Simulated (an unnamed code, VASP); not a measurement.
# Ca8Mg8Cu in two plane-wave programs

Aim: how closely do two programs agree when they are given the same cell, functional and k mesh? The structure shown is the end of the VASP relaxation below.

Main program and level: unnamed code; plane waves, with VASP 6.6.1 beside it; single point at PBE.

## Step 1: The starting structure

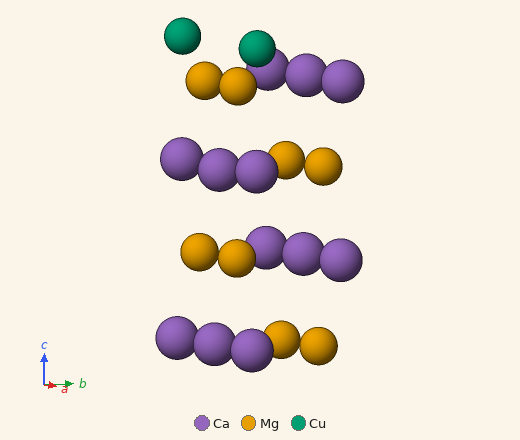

The cell as given, from the side, with the c axis up (calcium purple, magnesium orange, copper teal). Some periodic images of atoms are drawn too.

The cell holds 17 atoms: 8 Ca, 8 Mg and 1 Cu. Its edges and angles: a = 8.055 Å, b = 5.580 Å, c = 23.362 Å, α = 90.0°, β = 90.0°, γ = 90.0°. It derives from CaMg, repeated 2×1×1. The (1 0 1) slab of CaMg, cut from the database cell (so at first; earlier steps may have moved the atoms). Vacuum lies along c.

## Step 2: VASP: relaxation, PBE

This run makes the geometry at which the two programs are then compared.

Lines of VASP's logs that name or quote its potential files are left out.

Contents of INCAR:

```
SYSTEM = Ca8Mg8Cu
PREC = Normal
ENCUT = 300
EDIFF = 1E-05
NELM = 120
ISMEAR = 0
SIGMA = 0.1
LREAL = Auto
ALGO = Fast
GGA = PE
NBANDS = 71
ISPIN = 2
MAGMOM = 0 0 0 0 0 0 0 0 0 0 0 0 0 0 0.6 0.6 0.6
LMAXMIX = 4
LORBIT = 11
LWAVE = .FALSE.
LCHARG = .FALSE.
NCORE = 3
IBRION = 2
NSW = 50
ISIF = 2
EDIFFG = -0.04
POTIM = 0.4
MAXMIX = 40
ISYM = 0
```

Contents of POSCAR:

```
Ca8Mg8Cu
1.0
    8.0547447600      0.0000000000      0.0000000000
    0.0000000000      5.5795941526      0.0000000000
    0.0000000000      0.0000000000     23.3620056354
Ca Mg Cu
8 8 1
Selective dynamics
Direct
    0.0000000000      0.2815011300      0.3210340800  F F F
    0.5000000000      0.2815011300      0.3210340800  F F F
    0.0000000000      0.8025018900      0.4403446900  F F F
    0.5000000000      0.8025018900      0.4403446900  F F F
   -0.0018286218      0.3229187009      0.5592425721  T T T
    0.5014869403      0.3236450335      0.5594049404  T T T
   -0.0019414854      0.8435814970      0.6789728904  T T T
    0.4993156756      0.8491419589      0.6798277675  T T T
    0.2500000000      0.7815011300      0.3210340800  F F F
    0.7500000000      0.7815011300      0.3210340800  F F F
    0.2500000000      0.3025018900      0.4403446900  F F F
    0.7500000000      0.3025018900      0.4403446900  F F F
    0.2487237178      0.8175951409      0.5597986750  T T T
    0.7502706829      0.8191032187      0.5590704059  T T T
    0.2498211149      0.3411169472      0.6788817920  T T T
    0.7502370852      0.3446309585      0.6785324883  T T T
    0.0014742815      0.2531943791      0.7764119311  T T T
```

Contents of KPOINTS:

```
Automatic mesh
0
Gamma
2 3 1
0 0 0
```

The projector-augmented-wave data sets are Ca_pv, Mg and Cu (PBE family, release 64).

The run is started by

```bash
mpirun -np 3 vasp_std
```

Numbers of over 12 decimals in the logs are rounded to 6 here.

Output:

```text
[banner, memory and clock lines left out]
running    3 mpi-ranks, on    1 nodes
 distrk:  each k-point on    3 cores,    1 groups
 distr:  one band on    3 cores,    1 groups

 POSCAR found type information on POSCAR CaMgCu
 POSCAR found :  3 types and      17 ions
 LDA part: xc-table for (Slater+PW92), standard interpolation
 POSCAR, INCAR and KPOINTS ok, starting setup
 FFT: planning ... GRIDC
 FFT: planning ... GRID_SOFT
 FFT: planning ... GRID
 WAVECAR not read
 entering main loop
       N       E                     dE             d eps       ncg     rms          rms(c)
DAV:   1     0.743099758059E+03    0.74310E+03   -0.25351E+04  1440   0.890E+02
DAV:   2     0.826591343540E+02   -0.66044E+03   -0.64489E+03  1136   0.321E+02
DAV:   3    -0.207745976005E+02   -0.10343E+03   -0.99108E+02  1503   0.137E+02
DAV:   4    -0.300345956491E+02   -0.92600E+01   -0.91313E+01  1736   0.425E+01
DAV:   5    -0.304661442173E+02   -0.43155E+00   -0.43031E+00  1784   0.969E+00    0.146E+01
RMM:   6    -0.386459836450E+02   -0.81798E+01   -0.78650E+01  1418   0.298E+01    0.170E+01
RMM:   7    -0.315443502573E+02    0.71016E+01   -0.20758E+01  1335   0.168E+01    0.881E+00
RMM:   8    -0.292523785775E+02    0.22920E+01   -0.19431E+00  1371   0.561E+00    0.628E+00
RMM:   9    -0.278920800513E+02    0.13603E+01   -0.33162E+00  1504   0.581E+00    0.280E+00
RMM:  10    -0.273852938360E+02    0.50679E+00   -0.23533E+00  1432   0.403E+00    0.220E+00
RMM:  11    -0.271585026282E+02    0.22679E+00   -0.48815E-01  1496   0.253E+00    0.115E+00
RMM:  12    -0.272754882057E+02   -0.11699E+00   -0.96477E-02  1534   0.718E-01    0.726E-01
RMM:  13    -0.274482795598E+02   -0.17279E+00   -0.83117E-02  1368   0.713E-01    0.381E-01
RMM:  14    -0.275273966485E+02   -0.79117E-01   -0.25319E-02  1557   0.357E-01    0.294E-01
[...]
RMM:  25    -0.279086446759E+02   -0.14945E-02   -0.17328E-04  1177   0.254E-02    0.801E-03
RMM:  26    -0.279096784295E+02   -0.10338E-02   -0.11272E-04  1137   0.176E-02    0.554E-03
RMM:  27    -0.279103163442E+02   -0.63791E-03   -0.83972E-05  1058   0.137E-02    0.453E-03
RMM:  28    -0.279105229469E+02   -0.20660E-03   -0.28994E-05   953   0.973E-03    0.237E-03
RMM:  29    -0.279106371603E+02   -0.11421E-03   -0.20797E-05   913   0.959E-03    0.208E-03
RMM:  30    -0.279106807644E+02   -0.43604E-04   -0.13257E-05   730   0.872E-03    0.210E-03
RMM:  31    -0.279106918647E+02   -0.11100E-04   -0.63035E-06   652   0.809E-03    0.120E-03
RMM:  32    -0.279106972917E+02   -0.54269E-05   -0.37575E-06   592   0.734E-03
   1 F= -.27910697E+02 E0= -.27874199E+02  d E =-.279107E+02  mag=     0.0012
[... from here on, the cycles between the ionic steps are left out ...]
   2 F= -.27962301E+02 E0= -.27925425E+02  d E =-.516034E-01  mag=     0.0024
  17 F= -.28521506E+02 E0= -.28483590E+02  d E =-.744587E-02  mag=     0.0137
[...]
WARNING in EDDRMM: call to ZHEGV failed, returncode =   6  3     35
  18 F= -.28523948E+02 E0= -.28486136E+02  d E =-.244202E-02  mag=     0.0106
[...]
WARNING in EDDRMM: call to ZHEGV failed, returncode =   6  3     38
  19 F= -.28529488E+02 E0= -.28491994E+02  d E =-.798141E-02  mag=    -0.0066
[...]
WARNING in EDDRMM: call to ZHEGV failed, returncode =   6  3     46
  20 F= -.28530681E+02 E0= -.28493704E+02  d E =-.917496E-02  mag=    -0.0071
  21 F= -.28531430E+02 E0= -.28494308E+02  d E =-.992385E-02  mag=    -0.0026
  22 F= -.28534999E+02 E0= -.28497729E+02  d E =-.356928E-02  mag=    -0.0048
  23 F= -.28535793E+02 E0= -.28498402E+02  d E =-.436302E-02  mag=    -0.0028
 curvature:  -5.39 expect dE=-0.164E-02 dE for cont linesearch -0.200E-05
 trial: gam= 0.31701 g(F)=  0.304E-03 g(S)=  0.000E+00 ort =-0.234E-04 (trialstep = 0.530E+01)
 search vector abs. value=  0.437E-03
 bond charge predicted
       N       E                     dE             d eps       ncg     rms          rms(c)
DAV:   1    -0.285349166756E+02    0.88301E-03   -0.97060E-01  1484   0.307E+00    0.103E-01
RMM:   2    -0.285362287090E+02   -0.13120E-02   -0.16161E-02  1310   0.664E-01    0.671E-02
RMM:   3    -0.285369307367E+02   -0.70203E-03   -0.69747E-03  1470   0.320E-01    0.366E-02
RMM:   4    -0.285369835431E+02   -0.52806E-04   -0.75897E-04  1418   0.104E-01    0.342E-02
RMM:   5    -0.285370144262E+02   -0.30883E-04   -0.12921E-04  1331   0.403E-02    0.285E-02
RMM:   6    -0.285370902018E+02   -0.75776E-04   -0.37816E-05   946   0.221E-02    0.245E-02
RMM:   7    -0.285371056137E+02   -0.15412E-04   -0.45180E-05   916   0.216E-02    0.193E-02
RMM:   8    -0.285371090845E+02   -0.34708E-05   -0.13740E-05   768   0.159E-02
  24 F= -.28537109E+02 E0= -.28499729E+02  d E =-.131584E-02  mag=    -0.0058
 trial-energy change:   -0.001316  1 .order   -0.001242   -0.001572   -0.000912
 step:   8.7787(harm= 12.6281)  dis= 0.01528  next Energy=   -28.537429 (dE=-0.164E-02)
 reached required accuracy - stopping structural energy minimisation
```

Parts of OUTCAR (step 2):

```text
ion  position               nearest neighbor table
   1  0.000  0.282  0.321-  11 3.44  12 3.44   9 3.44  10 3.44   9 3.44  10 3.44   3 3.86   3 4.03
                             2 4.03   2 4.03
   2  0.500  0.282  0.321-  11 3.44  12 3.44   9 3.44  10 3.44   9 3.44  10 3.44   4 3.86   4 4.03
                             1 4.03   1 4.03
   3  0.000  0.803  0.440-  14 3.43  13 3.44   9 3.44  10 3.44  11 3.44  12 3.44  11 3.44  12 3.44
                             5 3.86   1 3.86   5 4.02   1 4.03   4 4.03   4 4.03
   4  0.500  0.803  0.440-  14 3.43  10 3.44   9 3.44  12 3.44  11 3.44  11 3.44  12 3.44  13 3.45
                             6 3.86   2 3.86   6 4.02   2 4.03   3 4.03   3 4.03
   5  0.998  0.323  0.559-  14 3.41  13 3.42  12 3.42  16 3.43  11 3.44  14 3.45  15 3.45  13 3.47
                             3 3.86   7 3.87   6 4.00   3 4.02   7 4.03   6 4.05
   6  0.501  0.324  0.559-  14 3.41  13 3.43  12 3.43  16 3.43  11 3.44  15 3.45  14 3.46  13 3.48
                             4 3.86   8 3.86   5 4.00   4 4.02   5 4.05   8 4.06
   7  0.998  0.844  0.679-  17 3.23  16 3.43  16 3.44  15 3.44  14 3.44  13 3.44  15 3.46   5 3.87
                             8 4.02   5 4.03   8 4.04
   8  0.499  0.849  0.680-  15 3.40  16 3.42  13 3.46  16 3.47  14 3.47  15 3.47   6 3.86   7 4.02
                             7 4.04   6 4.06
   9  0.250  0.782  0.321-   3 3.44   4 3.44   1 3.44   2 3.44   1 3.44   2 3.44
  10  0.750  0.782  0.321-   3 3.44   4 3.44   1 3.44   2 3.44   1 3.44   2 3.44
  11  0.250  0.303  0.440-   1 3.44   2 3.44   3 3.44   4 3.44   3 3.44   4 3.44   5 3.44   6 3.44

 Found      4 irreducible k-points:

   k-points           NKPTS =      4   k-points in BZ     NKDIM =      4   number of bands    NBANDS=     71

   dimension x,y,z NGX =    36 NGY =   24 NGZ =  100
   dimension x,y,z NGXF=    72 NGYF=   48 NGZF=  200

   ENCUT  =  300.0 eV  22.05 Ry    4.70 a.u.  11.38  7.88 32.99*2*pi/ulx,y,z

   NELECT =      91.0000    total number of electrons

 k-points in reciprocal lattice and weights: Automatic mesh
   0.00000000  0.00000000  0.00000000       0.167
   0.50000000  0.00000000  0.00000000       0.167
   0.00000000  0.33333333  0.00000000       0.333
   0.50000000  0.33333333  0.00000000       0.333

 average (electrostatic) potential at core
       1 -52.5309       2 -52.5518       3 -51.9452       4 -51.9590       5 -52.0169
       6 -51.7795       7 -52.2234       8 -52.4999       9 -42.4223      10 -42.4225
      11 -42.1417      12 -42.1416      13 -42.1538      14 -42.1539      15 -42.1569
      16 -42.1574      17 -71.5429

 E-fermi :  -0.3800

 spin component 1
 k-point     1 :       0.0000    0.0000    0.0000
  band No.  band energies     occupation
    ...
     43      -0.7221      1.00000
     44      -0.6983      1.00000
     45      -0.6193      0.99964
     46      -0.4724      0.90425
     47      -0.4341      0.77794
     48      -0.2466      0.02956
     49      -0.1926      0.00402
     50       0.1268      0.00000
     51       0.1682      0.00000
     52       0.4747      0.00000
    ...

 k-point     2 :       0.5000    0.0000    0.0000
  band No.  band energies     occupation
    ...
     41      -0.6517      0.99994
     42      -0.5651      0.99557
     43      -0.5492      0.99165
     44      -0.4633      0.88047
     45      -0.4430      0.81352
     46      -0.3618      0.39831
     47      -0.3224      0.20742
     48      -0.3167      0.18534
     49      -0.1404      0.00035
     50      -0.0248      0.00000
    ...

 k-point     3 :       0.0000    0.3333    0.0000
  band No.  band energies     occupation
    ...
     42      -1.5511      1.00000
     43      -1.1516      1.00000
     44      -0.8730      1.00000
     45      -0.7158      1.00000
     46      -0.6288      0.99978
     47      -0.2687      0.05770
     48      -0.2185      0.01118
     49       0.0316      0.00000
     50       0.1712      0.00000
     51       0.1884      0.00000
    ...

 k-point     4 :       0.5000    0.3333    0.0000
  band No.  band energies     occupation
    ...
     40      -1.6454      1.00000
     41      -1.2595      1.00000
     42      -1.0724      1.00000
     43      -1.0049      1.00000
     44      -0.5966      0.99890
     45      -0.3414      0.29235
     46      -0.2481      0.03105
     47      -0.2134      0.00922
     48      -0.0042      0.00000
     49       0.0366      0.00000
    ...

 spin component 2
 k-point     1 :       0.0000    0.0000    0.0000
  band No.  band energies     occupation
    ...
     43      -0.7224      1.00000
     44      -0.6988      1.00000
     45      -0.6197      0.99965
     46      -0.4727      0.90501
     47      -0.4347      0.78039
     48      -0.2469      0.02987
     49      -0.1930      0.00408
     50       0.1266      0.00000
     51       0.1683      0.00000
     52       0.4744      0.00000
    ...

 k-point     2 :       0.5000    0.0000    0.0000
  band No.  band energies     occupation
    ...
     41      -0.6522      0.99994
     42      -0.5654      0.99563
     43      -0.5497      0.99178
     44      -0.4636      0.88147
     45      -0.4435      0.81538
     46      -0.3624      0.40183
     47      -0.3228      0.20920
     48      -0.3173      0.18753
     49      -0.1407      0.00036
     50      -0.0251      0.00000
    ...

  Total       -4.2330033      1.6232885     -1.0021312      0.0022476     -0.3925636      0.0009067
  in kB       -6.4594371      2.4770899     -1.5292224      0.0034297     -0.5990404      0.0013836
  external PRESSURE =      -1.8371899 kB  Pullay stress =       0.0000000 kB

  energy-cutoff  :      300.00
  volume of cell :     1049.94
      direct lattice vectors                 reciprocal lattice vectors
     8.054744760  0.000000000  0.000000000     0.124150427  0.000000000  0.000000000
     0.000000000  5.579594153  0.000000000     0.000000000  0.179224505  0.000000000
     0.000000000  0.000000000 23.362005635     0.000000000  0.000000000  0.042804544

 POSITION                                       TOTAL-FORCE (eV/Angst)
 -----------------------------------------------------------------------------------
      0.00000      1.57066      7.50000         0.000053      0.037423     -0.014583
      4.02737      1.57066      7.50000        -0.000243      0.035915      0.016031
      0.00000      4.47763     10.28734         0.000360     -0.026034     -0.026140
      4.02737      4.47763     10.28734        -0.000437     -0.021146     -0.059067
      8.05444      1.72176     13.10727         0.000231      0.001111      0.011097
      4.02739      1.72651     12.96242         0.000372     -0.014005      0.010308
      8.05437      4.53919     15.89256         0.000787      0.021908      0.007943
      4.02732      4.57690     15.88623         0.000561     -0.002272     -0.005177
      2.01369      4.36046      7.50000        -0.029261      0.010586      0.118780
      6.04106      4.36046      7.50000         0.029083      0.010598      0.118729
      2.01369      1.68784     10.28734        -0.083444     -0.006607     -0.068626
      6.04106      1.68784     10.28734         0.083137     -0.006711     -0.068447
      2.00831      4.51333     13.12934        -0.006891     -0.000797      0.000737
      6.04667      4.51374     13.12791         0.005739     -0.001417      0.002942
      2.23949      1.78991     15.67025         0.013697     -0.025544     -0.005903
      5.81459      1.78876     15.67157        -0.013212     -0.023309     -0.007122
      0.00001      1.74463     16.96010        -0.000531      0.010299     -0.031503
 -----------------------------------------------------------------------------------
    total drift:                                0.001511     -0.000350      0.000648

  FREE ENERGIE OF THE ION-ELECTRON SYSTEM (eV)
  ---------------------------------------------------
  free  energy   TOTEN  =       -28.5371090845 eV

  energy  without entropy=      -28.4623494041  energy(sigma->0) =      -28.49972924

 reached required accuracy - stopping structural energy minimisation

 total charge
# of ion       s       p       d       tot
------------------------------------------
    1        0.280   6.112   0.291   6.683
    2        0.282   6.109   0.293   6.684
    3        0.258   6.135   0.348   6.740
    4        0.268   6.135   0.345   6.748
    5        0.262   6.141   0.330   6.733
    6        0.270   6.143   0.384   6.797
    7        0.273   6.120   0.337   6.729
    8        0.283   6.114   0.318   6.715
    9        0.246   0.093   0.003   0.342
   10        0.246   0.093   0.003   0.342
   11        0.232   0.110   0.005   0.347
   12        0.232   0.110   0.005   0.347
   13        0.230   0.109   0.005   0.343
   14        0.230   0.109   0.005   0.343
   15        0.240   0.115   0.007   0.362
   16        0.240   0.115   0.007   0.362
   17        0.555   0.121   9.225   9.902
--------------------------------------------------
tot          4.627  49.982  11.909  66.519

 magnetization (x)
# of ion       s       p       d       tot
------------------------------------------
    1        0.000  -0.000  -0.000  -0.000
    2       -0.000  -0.000  -0.000  -0.000
    3       -0.000  -0.000  -0.000  -0.000
    4       -0.000  -0.000  -0.000  -0.000
    5       -0.000  -0.000  -0.000  -0.000
    6       -0.000  -0.000  -0.000  -0.000
    7       -0.000  -0.000  -0.000  -0.000
    8       -0.000  -0.000  -0.000  -0.000
    9        0.000  -0.000  -0.000  -0.000
   10        0.000  -0.000  -0.000  -0.000
   11        0.000  -0.000  -0.000  -0.000
   12        0.000  -0.000  -0.000  -0.000
   13        0.000  -0.000  -0.000  -0.000
   14        0.000  -0.000  -0.000  -0.000
   15        0.000  -0.000  -0.000  -0.000
   16        0.000  -0.000  -0.000  -0.000
   17        0.000  -0.000  -0.000  -0.000
--------------------------------------------------
tot         -0.000  -0.000  -0.001  -0.001

[... 2 further parts left out ...]
```

CONTCAR:

```
Ca8Mg8Cu
   1.00000000000000
     8.0547447600000002    0.0000000000000000    0.0000000000000000
     0.0000000000000000    5.5795941526000004    0.0000000000000000
     0.0000000000000000    0.0000000000000000   23.3620056353999992
  Ca              Mg              Cu
     8     8     1
Selective dynamics
Direct
     0.0000000000000000    0.2815011300000023    0.3210340799999969   F   F   F
     0.5000000000000000    0.2815011300000023    0.3210340799999969   F   F   F
     0.0000000000000000    0.8025018900000020    0.4403446900000034   F   F   F
     0.5000000000000000    0.8025018900000020    0.4403446900000034   F   F   F
     0.9999624225890962    0.3085812708870711    0.5610506808766167   T   T   T
     0.5000019772392090    0.3094325123152147    0.5548503176508429   T   T   T
     0.9999536373261468    0.8135339902756948    0.6802736685021918   T   T   T
     0.4999928801412611    0.8202927302932124    0.6800026342212563   T   T   T
     0.2500000000000000    0.7815011300000023    0.3210340799999969   F   F   F
     0.7500000000000000    0.7815011300000023    0.3210340799999969   F   F   F
     0.2500000000000000    0.3025018900000020    0.4403446900000034   F   F   F
     0.7500000000000000    0.3025018900000020    0.4403446900000034   F   F   F
     0.2493329987452249    0.8088993034514702    0.5619955892019676   T   T   T
     0.7506966957188483    0.8089728588602599    0.5619340737842350   T   T   T
     0.2780331823288463    0.3207953310819323    0.6707578563338239   T   T   T
     0.7218838910300762    0.3205904432003909    0.6708142912807886   T   T   T
     0.0000013702615984    0.3126800547708138    0.7259691501197610   T   T   T
```

[end of part 1 of 2]

[Lines on the potential files, build, host, timing and source positions are cut from VASP's logs without a mark.]

[Logs are printed without paths, hosts, clocks, repeated set-up lines and the standing remarks that a program may print on its own settings, such as how far it seeks lower states.]

[Hosts, paths, dates, database ids (printed as entryN), source tags and the programs' standing remarks are cut or masked in the printed files.]
